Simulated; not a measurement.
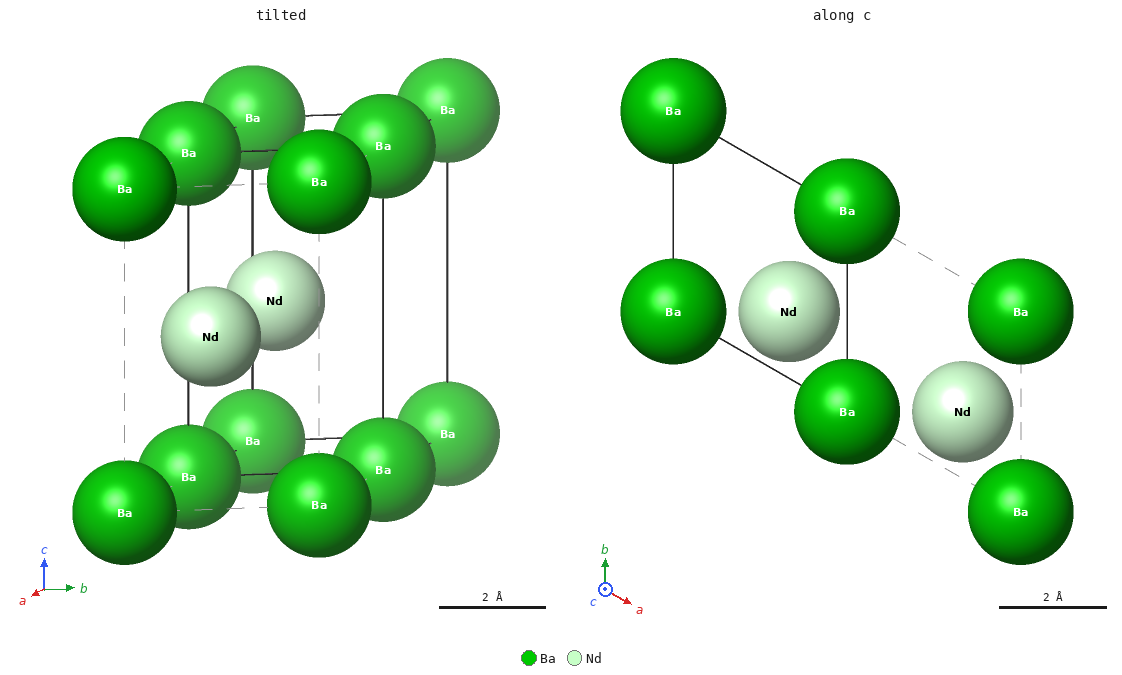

Spheres-only representation of a periodic structure, projected slightly off an axis and along the c axis. The conventional unit cell (solid box) is repeated to 2×1×1 cells.

What is this?

- It has the composition BaNd.
- The lattice is primitive hexagonal and the space group P-6m2 (No. 187).
- Counting shared atoms by their share gives 1 Ba, 1 Nd, or 2 atoms.
- About every Ba there are six Ba and six Nd in an anticuboctahedral arrangement (about 3.8 Å to Ba, 3.8 Å to Nd). Around each Nd lie six Ba and six Nd in an anticuboctahedral arrangement (about 3.8 Å to Ba, 3.8 Å to Nd).

The model was built from a structure listed in the Materials Project. The cell was then strained or its atoms displaced on purpose. The program was used for an electronic-structure calculation on it.

Run time: the run behind this (2 atoms in its input) needed 5 min (wall time) on one thread of Intel Xeon Platinum 8488C (Sapphire Rapids), with a peak memory of 0.74 GiB. The host was shared, so the time is rough. The program was a development build.
